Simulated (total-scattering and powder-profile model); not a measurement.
# G(r) of BaCu₂S₂ with X-rays and with neutrons

BaCu₂S₂ (space group Pnma, No. 62), with a = 9.308 Å, b = 4.061 Å and c = 10.408 Å. Both functions were computed from this structure, cut at Q = 25 Å⁻¹.

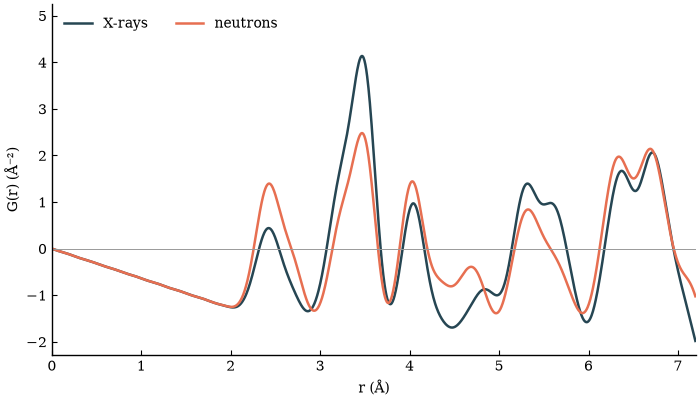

Every pair of atoms contributes at the same distance to both curves, but not with the same weight, since it counts by the product of what both atoms scatter. Ba–Ba pairs, nearest at 4.06 Å, have a weight of 3.68 with X-rays and 0.94 with neutrons (1 would be a pair of average scatterers). X-rays weigh atoms by their electrons (Ba 56, Cu 29 and S 16), neutrons by nuclear scattering lengths (Ba 5.1 fm, Cu 7.7 fm and S 2.8 fm).
